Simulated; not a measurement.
# NaB+ (doublet): one geometry, many settings at distance B1–Na2 = 2.580 Å

What do other methods and options give for NaB+ (doublet) at this geometry, and how long do they take?

The runs use an electronic-structure code, Gaussian basis; the settings change from run to run.

47 further runs of the same task are left out: 16 for a known fault of the program, 28 that didn't finish, 3 set aside as unsound or not needed.

## (1) The geometry

The geometry derives from a PBE0/def2-TZVP stationary point (not a proven minimum). One bond is set to the value named and the two fragments are kept rigid.

2 atoms, charge 1, spin multiplicity 2.

Atoms are counted from 1 here; the program's logs count them from 0.

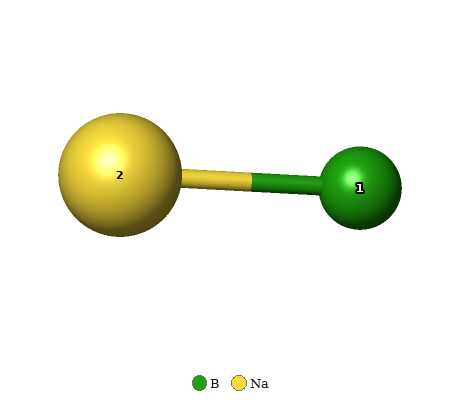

The structure; boron green, sodium yellow; atoms are numbered from 1 in the order of the file.

## (2) MRCISD+Q(relaxed)(1,8)/cc-pVDZ

Input file in.yaml:

```yaml
crystal:
  periodic: [false, false, false]
  atoms:
    - {symbol: B, position_ang: [0.000000, 0.000000, 0.000000]}
    - {symbol: Na, position_ang: [0.000000, 0.000000, 2.580000]}
basis:
  gaussian: {orbitals: cc-pVDZ}
total_charge: 1
magnetization: {spin_polarized: false, initial_magnetization: 1}
hamiltonian: {pseudopotentials: {relativity: none}}
correlation: {method: fic_mrcisd_q_relaxed, electrons: outside_noble_gas, active_space: {window: {electrons: 1, orbitals: 8}}}
scf: {lower_state_search: off}
```

On the command line:

```
> dft run in.yaml --threads 1 --pin off --events-out ev --progress --plain --max-ram 2393MiB
```

Output, shortened:

```text
Functional definition: HF
  name "HF"
  cite "Fock, Z. Phys. 61, 126 (1930) doi:10.1007/BF01340294"
  parent pbe
[...]
300 factors; integrals over basis functions are off by at most 3.3e-4 eV
[...]
mean field -5067.11827035 eV, -186.2131618192 hartree, gradient 1.8e-6 eV, S^2 0.750000; 0 other end points of the search recorded, 0 dependent functions left out
reference -5067.11827035 eV, -186.2131618192 hartree; 8, 7 occupied and 24, 25 virtual orbitals, 300 factors
state -5067.11827035 eV, -186.2131618192 hartree
contracted CI cycle   1: correlation 0.00000000 eV, 0.0000000000 hartree, residual 6.92e0 eV
contracted CI cycle   2: correlation -1.45438044 eV, -0.0534474954 hartree, residual 1.81e0 eV
contracted CI cycle   3: correlation -1.60610819 eV, -0.0590233872 hartree, residual 7.15e-1 eV
contracted CI cycle   4: correlation -1.62192388 eV, -0.0596046034 hartree, residual 1.98e-1 eV
contracted CI cycle   5: correlation -1.62316155 eV, -0.0596500868 hartree, residual 4.89e-2 eV
contracted CI cycle   6: correlation -1.62326305 eV, -0.0596538169 hartree, residual 1.85e-2 eV
contracted CI cycle   7: correlation -1.62328063 eV, -0.0596544627 hartree, residual 8.30e-3 eV
contracted CI cycle   8: correlation -1.62328312 eV, -0.0596545544 hartree, residual 2.51e-3 eV
contracted CI cycle   9: correlation -1.62328336 eV, -0.0596545631 hartree, residual 8.87e-4 eV
contracted CI cycle  10: correlation -1.62328339 eV, -0.0596545644 hartree, residual 3.27e-4 eV
contracted CI cycle  11: correlation -1.62328340 eV, -0.0596545646 hartree, residual 1.13e-4 eV
state -5067.11827035 eV, -186.2131618192 hartree; corrected -5068.85909673 eV, -186.2771360089 hartree
WARN: 7 active orbitals are nearly empty or full. The corrections depend on them more than the energy does, and are more stable in an active space without them
Total energy: -5068.85909673 eV, -186.2771360089 hartree
Checks for a lower state left out: stability, starts, cluster_reference, orbital_swaps, neighbouring_geometries, increment
```

Run time: 1.4 s. Hardware: 1 thread of Arm Neoverse V1, shared host.

From the report: 4 determinants; active occupations 1.00, 0.00, 0.00, 0.00, 0.00, 0.00, 0.00, 0.00. The report marks this result as in doubt.

## (3) NEVPT2(3,7)/6-31G

Input file in.yaml:

```yaml
crystal:
  periodic: [false, false, false]
  atoms:
    - {symbol: B, position_ang: [0.000000, 0.000000, 0.000000]}
    - {symbol: Na, position_ang: [0.000000, 0.000000, 2.580000]}
basis:
  gaussian: {orbitals: 6-31G}
total_charge: 1
magnetization: {spin_polarized: false, initial_magnetization: 1}
hamiltonian: {pseudopotentials: {relativity: scalar}}
correlation: {method: sc_nevpt2, electrons: outside_noble_gas, active_space: {window: {electrons: 3, orbitals: 7}, states: [{multiplicity: 2, weights: [0.5, 1, 1, 0.5]}]}}
accuracy: high
output: {forces: true}
```

The command is unchanged.

Output, shortened:

```text
Functional definition: HF
  name "HF"
  cite "Fock, Z. Phys. 61, 126 (1930) doi:10.1007/BF01340294"
  parent pbe
[...]
442 factors; integrals over basis functions are off by at most 3.4e-9 eV
[...]
mean field -5072.14309681 eV, -186.3978207856 hartree, gradient 1.7e-8 eV, S^2 0.750000; 7 other end points of the search recorded, 0 dependent functions left out
reference -5072.14309681 eV, -186.3978207856 hartree; 8, 7 occupied and 14, 15 virtual orbitals, 442 factors
state -5073.08334274 eV, -186.4323741864 hartree
state -5072.69080669 eV, -186.4179487525 hartree
state -5072.52564044 eV, -186.4118790048 hartree
state -5068.36327102 eV, -186.2589147499 hartree
state -5073.08334274 eV, -186.4323741864 hartree; corrected -5073.24085292 eV, -186.4381625787 hartree
state -5072.69080669 eV, -186.4179487525 hartree; corrected -5072.73100756 eV, -186.4194261071 hartree
state -5072.52564044 eV, -186.4118790048 hartree; corrected -5072.67939516 eV, -186.4175293865 hartree
state -5068.36327102 eV, -186.2589147499 hartree; corrected -5068.49245806 eV, -186.2636622861 hartree
[...]
Total energy: -5072.09235273 eV, -186.3959559753 hartree
Relativity: scalar
Atom 0 at     0.000000     0.000000     0.000000 Å, force    -0.000000    -0.000000    -0.806849 eV/Å
Atom 1 at     0.000000     0.000000     2.580000 Å, force     0.000000     0.000000     0.806849 eV/Å
Dipole moment:     0.000000    -0.000000     0.139647 e Å
```

It took 2.3 s on 1 thread of Arm Neoverse V1, shared host.

From the report: 72 determinants; active occupations (of the averaged states) 1.88, 0.37, 0.37, 0.21, 0.17, 0.01, 0.00.

## (4) MP2 on ROHF/6-31G*

Input file in.yaml:

```yaml
crystal:
  periodic: [false, false, false]
  atoms:
    - {symbol: B, position_ang: [0.000000, 0.000000, 0.000000]}
    - {symbol: Na, position_ang: [0.000000, 0.000000, 2.580000]}
basis:
  gaussian: {orbitals: "6-31G*"}
total_charge: 1
magnetization: {spin_polarized: false, initial_magnetization: 1}
hamiltonian: {pseudopotentials: {relativity: scalar}}
correlation: {method: mp2, electrons: valence}
output: {forces: true}
```

Launched as before.

Output, shortened:

```text
Functional definition: HF
  name "HF"
  cite "Fock, Z. Phys. 61, 126 (1930) doi:10.1007/BF01340294"
  parent pbe
[...]
298 factors; integrals over basis functions are off by at most 5.3e-4 eV
[...]
mean field -5072.18959859 eV, -186.3995296945 hartree, gradient 2.5e-6 eV, S^2 0.750000; 8 other end points of the search recorded, 0 dependent functions left out
[...]
2 core orbitals not correlated: weight in the atoms' cores, before any rotation towards them, 1.000 or more for the frozen orbitals, at most 0.000 for the correlated occupied ones
reference -5072.18959859 eV, -186.3995296945 hartree; 6, 5 occupied and 26, 27 virtual orbitals, 298 factors
second order -1.06148717 eV of doubles, -0.05169620 eV of singles
[...]
Total energy: -5073.30278196 eV, -186.4404384288 hartree
Relativity: scalar
Atom 0 at     0.000000     0.000000     0.000000 Å, force    -0.000000    -0.000000    -0.612781 eV/Å
Atom 1 at     0.000000     0.000000     2.580000 Å, force     0.000000     0.000000     0.612781 eV/Å
Dipole moment:    -0.000000    -0.000000     0.438902 e Å
```

It took 0.51 s on 1 thread of Arm Neoverse V1, shared host.

## (5) CISDT/def2-TZVP

Input file in.yaml:

```yaml
crystal:
  periodic: [false, false, false]
  atoms:
    - {symbol: B, position_ang: [0.000000, 0.000000, 0.000000]}
    - {symbol: Na, position_ang: [0.000000, 0.000000, 2.580000]}
basis:
  gaussian: {orbitals: def2-TZVP, point_charges: [{charge: 0.50, position_ang: [3.716, 0.625, -0.051]}]}
total_charge: 1
magnetization: {spin_polarized: false, initial_magnetization: 1}
correlation: {active_space: {ras: {orbitals: [1, 1, 55], electrons: 3, max_holes: 3, max_particles: 3}, fixed_orbitals: true}}
accuracy: high
```

Same command.

Output:

```text
Functional definition: HF
  name "HF"
  cite "Fock, Z. Phys. 61, 126 (1930) doi:10.1007/BF01340294"
  parent pbe
  exchange = exact_x
  correlation = 0
945 factors; integrals over basis functions are off by at most 3.5e-9 eV
mean field evaluation 1: about -5065.3242 eV, gradient 6.8e0 eV
mean field evaluation 2: about -5065.3245 eV, gradient 6.8e0 eV
mean field evaluation 4: about -5065.5808 eV, gradient 6.5e-1 eV
mean field evaluation 8: about -5065.5950 eV, gradient 5.2e-3 eV
mean field evaluation 16: about -5065.3899 eV, gradient 1.5e0 eV
mean field evaluation 32: about -5065.0709 eV, gradient 1.4e-4 eV
mean field -5065.59504345 eV, -186.1571842630 hartree, gradient 3.0e-8 eV, S^2 0.750000; 10 other end points of the search recorded, 0 dependent functions left out
reference -5065.59504345 eV, -186.1571842630 hartree; 8, 7 occupied and 55, 56 virtual orbitals, 945 factors
state -5067.43636827 eV, -186.2248517023 hartree
Total energy: -5067.43636827 eV, -186.2248517023 hartree
```

Wall time 6.5 s (1 thread of Arm Neoverse V1, shared host).

From the report: 90,972 determinants.

## (6) CCSD(T) on UHF/6-31G*

Input file in.yaml:

```yaml
crystal:
  periodic: [false, false, false]
  atoms:
    - {symbol: B, position_ang: [0.000000, 0.000000, 0.000000]}
    - {symbol: Na, position_ang: [0.000000, 0.000000, 2.580000]}
basis:
  gaussian: {orbitals: "6-31G*"}
total_charge: 1
magnetization: {spin_polarized: true, initial_magnetization: 1}
correlation: {method: ccsd_t, electrons: all}
scf: {omitted_lower_state_checks: [cluster_reference]}
output: {forces: true}
```

The command is unchanged.

Output, shortened:

```text
Functional definition: HF
  name "HF"
  cite "Fock, Z. Phys. 61, 126 (1930) doi:10.1007/BF01340294"
  parent pbe
[...]
298 factors; integrals over basis functions are off by at most 5.3e-4 eV
[...]
mean field -5066.84740493 eV, -186.2032076987 hartree, gradient 4.8e-6 eV, S^2 0.756407; 9 other end points of the search recorded, 0 dependent functions left out
reference -5066.84740493 eV, -186.2032076987 hartree; 8, 7 occupied and 26, 27 virtual orbitals, 298 factors
second order -1.14541333 eV of doubles, -0.00000000 eV of singles
cycle   1  -1.44692857 eV  change   -3.0e-1 eV  update   5.8e-2
[...]
cycle  13  -1.68017105 eV  change    3.7e-8 eV  update   2.0e-7
perturbative correction -0.02672694 eV, -0.0009821969 hartree
[...]
Total energy: -5068.55430292 eV, -186.2659350427 hartree
Atom 0 at     0.000000     0.000000     0.000000 Å, force    -0.000000    -0.000000    -0.607040 eV/Å
Atom 1 at     0.000000     0.000000     2.580000 Å, force     0.000000    -0.000000     0.607040 eV/Å
Dipole moment:     0.000000     0.000000     0.444464 e Å
Checks for a lower state left out: cluster_reference
```

It took 2.7 s on 1 thread of Arm Neoverse V1, shared host.

From the report: ⟨S²⟩ of the determinant 0.756 (pure doublet: 0.75); correlation -1.7069 eV; T1 0.008; largest double amplitude 0.09.

## (7) MRCISD+Q(relaxed)(1,7)/STO-3G

Input file in.yaml:

```yaml
crystal:
  periodic: [false, false, false]
  atoms:
    - {symbol: B, position_ang: [0.000000, 0.000000, 0.000000]}
    - {symbol: Na, position_ang: [0.000000, 0.000000, 2.580000]}
basis:
  gaussian: {orbitals: STO-3G}
total_charge: 1
magnetization: {spin_polarized: false, initial_magnetization: 1}
correlation: {method: fic_mrcisd_q_relaxed, electrons: outside_noble_gas, active_space: {window: {electrons: 1, orbitals: 7}}}
```

Launched as before.

Output, shortened:

```text
Functional definition: HF
  name "HF"
  cite "Fock, Z. Phys. 61, 126 (1930) doi:10.1007/BF01340294"
  parent pbe
[...]
143 factors; integrals over basis functions are off by at most 3.6e-4 eV
[...]
mean field -5006.00688584 eV, -183.9673598612 hartree, gradient 3.1e-6 eV, S^2 0.750000; 7 other end points of the search recorded, 0 dependent functions left out
reference -5006.00688584 eV, -183.9673598612 hartree; 8, 7 occupied and 6, 7 virtual orbitals, 143 factors
state -5006.00688584 eV, -183.9673598612 hartree
contracted CI cycle   1: correlation 0.00000000 eV, 0.0000000000 hartree, residual 4.35e0 eV
contracted CI cycle   2: correlation -0.95942282 eV, -0.0352581385 hartree, residual 1.53e0 eV
contracted CI cycle   3: correlation -1.02247981 eV, -0.0375754401 hartree, residual 3.60e-1 eV
contracted CI cycle   4: correlation -1.02817111 eV, -0.0377845914 hartree, residual 1.03e-1 eV
contracted CI cycle   5: correlation -1.02860512 eV, -0.0378005409 hartree, residual 3.07e-2 eV
contracted CI cycle   6: correlation -1.02863899 eV, -0.0378017857 hartree, residual 7.30e-3 eV
contracted CI cycle   7: correlation -1.02864118 eV, -0.0378018661 hartree, residual 1.58e-3 eV
contracted CI cycle   8: correlation -1.02864131 eV, -0.0378018708 hartree, residual 4.23e-4 eV
contracted CI cycle   9: correlation -1.02864132 eV, -0.0378018712 hartree, residual 1.02e-4 eV
state -5006.00688584 eV, -183.9673598612 hartree; corrected -5007.09651002 eV, -184.0074028113 hartree
Total energy: -5007.09651002 eV, -184.0074028113 hartree
```

Wall time 0.54 s (1 thread of Arm Neoverse V1, shared host).

From the report: 3 determinants; active occupations 1.00, 0.00, 0.00, 0.00, 0.00, 0.00, 0.00.

## (8) CASSCF(3,8)/STO-3G

in.yaml: that of step 7 with these lines changed.

```diff
@@ -9,2 +9,2 @@
 magnetization: {spin_polarized: false, initial_magnetization: 1}
-correlation: {method: fic_mrcisd_q_relaxed, electrons: outside_noble_gas, active_space: {window: {electrons: 1, orbitals: 7}}}
+correlation: {active_space: {window: {electrons: 3, orbitals: 8}}}
```

The command is unchanged.

Output:

```text
Functional definition: HF
  name "HF"
  cite "Fock, Z. Phys. 61, 126 (1930) doi:10.1007/BF01340294"
  parent pbe
  exchange = exact_x
  correlation = 0
143 factors; integrals over basis functions are off by at most 3.6e-4 eV
mean field evaluation 1: about -5005.7159 eV, gradient 7.2e0 eV
mean field evaluation 2: about -5005.7183 eV, gradient 7.2e0 eV
mean field evaluation 4: about -5005.9986 eV, gradient 5.9e-1 eV
mean field evaluation 8: about -5006.0069 eV, gradient 3.2e-4 eV
mean field evaluation 16: about -5005.3237 eV, gradient 3.5e-7 eV
mean field evaluation 32: about -5005.3237 eV, gradient 9.6e-5 eV
mean field -5006.00688584 eV, -183.9673598612 hartree, gradient 3.1e-6 eV, S^2 0.750000; 7 other end points of the search recorded, 0 dependent functions left out
reference -5006.00688584 eV, -183.9673598612 hartree; 8, 7 occupied and 6, 7 virtual orbitals, 143 factors
state -5007.04375957 eV, -184.0054642680 hartree
Total energy: -5007.04375957 eV, -184.0054642680 hartree
```

Wall time 0.15 s (1 thread of Arm Neoverse V1, shared host).

From the report: 224 determinants; active occupations 1.89, 1.00, 0.05, 0.05, 0.00, 0.00, 0.00, 0.00.

## (9) BCCD on ROHF/def2-SVP

Input file in.yaml:

```yaml
crystal:
  periodic: [false, false, false]
  atoms:
    - {symbol: B, position_ang: [0.000000, 0.000000, 0.000000]}
    - {symbol: Na, position_ang: [0.000000, 0.000000, 2.580000]}
basis:
  gaussian: {orbitals: def2-SVP}
total_charge: 1
magnetization: {spin_polarized: false, initial_magnetization: 1}
correlation: {method: bccd, electrons: all, diis_vectors: 1}
```

The command is unchanged.

Output, shortened:

```text
Functional definition: HF
  name "HF"
  cite "Fock, Z. Phys. 61, 126 (1930) doi:10.1007/BF01340294"
  parent pbe
[...]
279 factors; integrals over basis functions are off by at most 3.9e-4 eV
[...]
mean field -5064.75436419 eV, -186.1262898702 hartree, gradient 2.0e-6 eV, S^2 0.750000; 7 other end points of the search recorded, 0 dependent functions left out
[...]
determinant -5064.75436419 eV, -186.1262898702 hartree, with singles and doubles -5066.42454871 eV, -186.1876680191 hartree
determinant -5064.25832128 eV, -186.1080606294 hartree, with singles and doubles -5065.96895066 eV, -186.1709250997 hartree
determinant -5064.75436419 eV, -186.1262898702 hartree, with singles and doubles -5066.39034153 eV, -186.1864109287 hartree
determinant -5064.25832128 eV, -186.1080606294 hartree, with singles and doubles -5065.94581797 eV, -186.1700749890 hartree
reference -5064.75436419 eV, -186.1262898702 hartree; 8, 7 occupied and 21, 22 virtual orbitals, 279 factors
second order -1.03220115 eV of doubles, -0.04781162 eV of singles
cycle   1  -1.63907954 eV  change   -3.1e-3 eV  update   2.6e-3
[...]
cycle   8  -1.63739340 eV  change   -9.7e-6 eV  update   6.1e-6
Total energy: -5066.39175759 eV, -186.1864629679 hartree
```

It took 1.3 s on 1 thread of Arm Neoverse V1, shared host.

From the report: correlation -1.6374 eV; largest double amplitude 0.11.

## (10) BCCD(T)/6-31++G**

Input file in.yaml:

```yaml
crystal:
  periodic: [false, false, false]
  atoms:
    - {symbol: B, position_ang: [0.000000, 0.000000, 0.000000]}
    - {symbol: Na, position_ang: [0.000000, 0.000000, 2.580000]}
basis:
  gaussian: {orbitals: "6-31++G**"}
total_charge: 1
magnetization: {spin_polarized: false, initial_magnetization: 1}
hamiltonian: {xc: {name: PBE}}
correlation: {method: bccd_t, electrons: outside_noble_gas}
```

The command is unchanged.

Output, shortened:

```text
Functional definition: PBE
  name "PBE"
  cite "Perdew, Burke & Ernzerhof, Phys. Rev. Lett. 77, 3865 (1996) doi:10.1103/PhysRevLett.77.3865"
  parent pbe
[...]
354 factors; integrals over basis functions are off by at most 5.2e-4 eV
[...]
mean field -5077.07024465 eV, -186.5788901291 hartree, gradient 1.5e-7 eV, S^2 0.750000; 8 other end points of the search recorded, 0 dependent functions left out
[...]
6 core orbitals not correlated: weight in the atoms' cores, before any rotation towards them, 1.000 or more for the frozen orbitals, at most 0.000 for the correlated occupied ones
reference -5066.62318663 eV, -186.1949678282 hartree; 2, 1 occupied and 34, 35 virtual orbitals, 354 factors
second order -1.05402849 eV of doubles, -0.08955813 eV of singles
cycle   1  -1.46277523 eV  change   -3.2e-1 eV  update   5.8e-2
[...]
cycle  11  -1.67690450 eV  change   -8.8e-7 eV  update   1.9e-6
perturbative correction -0.02400372 eV, -0.0008821206 hartree
Total energy: -5068.32409486 eV, -186.2574750526 hartree
```

Wall time 6 s (1 thread of Arm Neoverse V1, shared host).

From the report: correlation -1.7009 eV; largest double amplitude 0.09.

## (11) All runs side by side

 † marks a result that the program doubts.

```
                                                     level         correlated  functions  energy (eV)    time
                          MRCISD+Q(relaxed)(1,8)/cc-pVDZ †  outside noble gas         32   -5068.8591   1.4 s
NEVPT2(3,7)/6-31G (mean of several states, relativity set)  outside noble gas         22   -5072.0924   2.3 s
                       MP2 on ROHF/6-31G* (relativity set)            valence         34   -5073.3028  0.51 s
                   CISDT/def2-TZVP (beside a point charge)  outside noble gas         63   -5067.4364   6.5 s
                                     CCSD(T) on UHF/6-31G*                all         34   -5068.5543   2.7 s
                             MRCISD+Q(relaxed)(1,7)/STO-3G  outside noble gas         14   -5007.0965  0.54 s
                                        CASSCF(3,8)/STO-3G                            14   -5007.0438  0.15 s
                                     BCCD on ROHF/def2-SVP                all         29   -5066.3918   1.3 s
                       BCCD(T)/6-31++G** (on PBE orbitals)  outside noble gas         42   -5068.3241     6 s
```

## (12) Outcome

| quantity | value |
| --- | --- |
| runs | 9 |
| quickest | CASSCF(3,8)/STO-3G, 0.15 s |
| slowest | CISDT/def2-TZVP (beside a point charge), 6.5 s |

In words: Total energies in different bases, with other cores or another treatment of relativity can't be set against each other. CISDT/def2-TZVP (beside a point charge) took 44 times as long as CASSCF(3,8)/STO-3G; the jobs differ in more than the method.
